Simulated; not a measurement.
# Spin waves in KNiF₃

KNiF₃ (space group Pm3̄m, No. 221), with a = 4.000 Å. Magnons computed with PBEsol with a Hubbard term (U − J = 6.0 eV on Ni, a chosen value on which the result depends), from exchange couplings between the atomic moments.

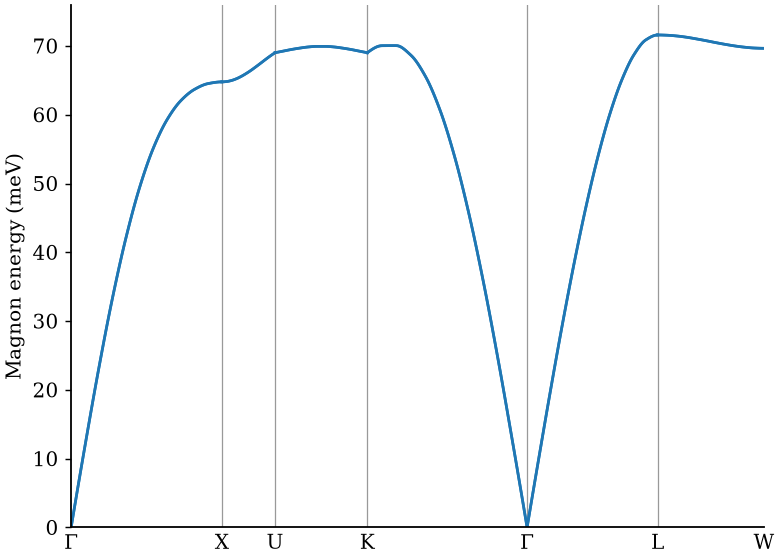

The order computed is antiferromagnetic, with moments of 1.72 μB on Ni. It is the lowest of the few orders that were tried for this material, which needn't be the order found in nature. Two branches, one for each magnetic atom of the cell and coinciding, reach up to 71.6 meV, at L. From Γ towards X the energy starts out roughly in proportion to the wavevector, as it should in an antiferromagnet. The path runs in the Brillouin zone of the magnetic cell, which is smaller than that of the crystal. Spin–orbit coupling, which would open a small gap at Γ, is left out.

Measured cost: 1.8 min on 4 threads of Intel Xeon Platinum 8488C (Sapphire Rapids), shared host (SCF, exchange couplings and bands, from a saved state, PBEsol+U, spin-polarised, KNiF3, 10 atoms, k-mesh 4×8×8, cutoff 420 eV). The earlier runs whose files it reads are not counted.
